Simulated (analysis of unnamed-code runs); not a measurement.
# Charge states of V_Cl in NaCl

A Cl vacancy (V_Cl) in NaCl (Fm3̄m), in a supercell of 54 atoms, by PBEsol in SIESTA. Zero on the horizontal axis is the valence edge.

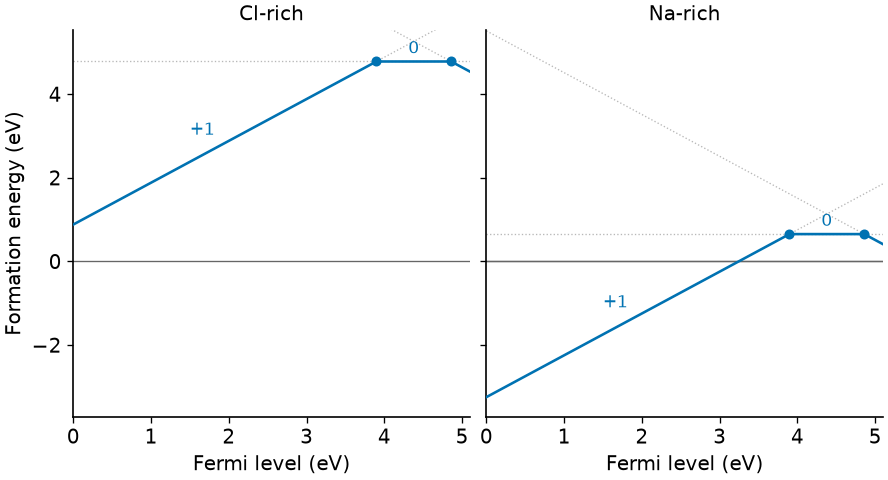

As the Fermi level rises through the gap, the lowest state goes +1 → 0 → −1. The transition levels are ε(+1/0) = 3.90 eV and ε(0/−1) = 4.86 eV, counted from the valence edge. Going from Cl-rich to Na-rich conditions lowers all formation energies by 4.13 eV and leaves the transition levels where they are. Dotted lines continue the other charge states. Under Na-rich conditions the energy falls below zero for some positions of the Fermi level, where the crystal would take up the defect by itself. Compounds other than the host aren't considered in these limits. Charge states from +1 to −1 were run. The corrections for finite cell size reach 0.35 eV. PBEsol gives a gap of 5.10 eV, probably less than the measured one, and it can misplace deep levels by an eV or more. Whether NaCl takes this structure at room conditions isn't tested here.

Unless a measurement is named, the values are calculated.

Measured cost of this study's runs, whether or not they are used above, all on 1 thread of Arm Neoverse V1, shared host:

| program | run | level | formula | atoms | charge | k-mesh | cutoff | basis | runs | wall time |
| --- | --- | --- | --- | --- | --- | --- | --- | --- | --- | --- |
| Quantum ESPRESSO's pw.x | SCF | PBEsol | NaCl | 2 | 0 | 10×10×10 | 1197.3 eV | – | 1 | 89 s |
| Quantum ESPRESSO's pw.x and pp.x | SCF and post-processing | PBEsol | NaCl | 54 | 0 | – | 1197.3 eV | – | 1 | 20 min |
| Quantum ESPRESSO's pw.x and pp.x | SCF and post-processing | PBEsol | Na27Cl26 | 53 | -1 to +1 | – | 1197.3 eV | – | 2 | 23 min each |
| Quantum ESPRESSO's pw.x and pp.x | SCF and post-processing | PBEsol, spin-polarised | Na27Cl26 | 53 | 0 | – | 1197.3 eV | – | 1 | 52 min |
